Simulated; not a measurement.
# MnPd: spin-wave dispersion

MnPd (space group P4/mmm, No. 123); a = 2.877 Å and c = 3.585 Å. Magnons computed with PBEsol, from exchange couplings between the atomic moments.

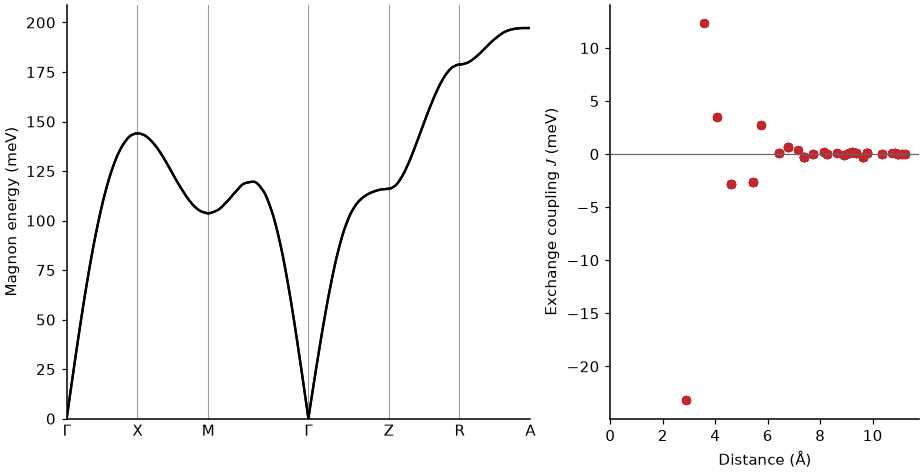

The order computed is antiferromagnetic, with moments of 3.81 μB on Mn. It is the lowest of the few orders that were tried for this material, which needn't be the order found in nature. Two branches, one for each magnetic atom of the cell and coinciding, reach up to 197.2 meV, at A. From Γ towards X the energy starts out roughly in proportion to the wavevector, as it should in an antiferromagnet. The right-hand panel shows the strongest couplings. The largest, −23.2 meV between Mn atoms 2.88 Å apart, favours antiparallel moments. Energies are minus the sum of J e·e′ over all pairs, each counted twice, with unit vectors e. The energy of a magnon is set by couplings divided by the moment that turns. Here that is 4.2 μB an atom, more than the 3.8 μB inside the region counted as the atom: part of the spin density lies outside it. The path runs in the Brillouin zone of the magnetic cell, which is smaller than that of the crystal. The calculation is adiabatic: no gap from magnetic anisotropy, and no damping, which in a metal can wash out the upper branches.

Cost of the run (SCF, exchange couplings and bands, from a saved state, PBEsol, spin-polarised, MnPd, 4 atoms, k-mesh 7×14×12, cutoff 420 eV): 16 min of wall time on 4 threads of Arm Neoverse V1, shared host. The earlier runs whose files it reads are not counted.
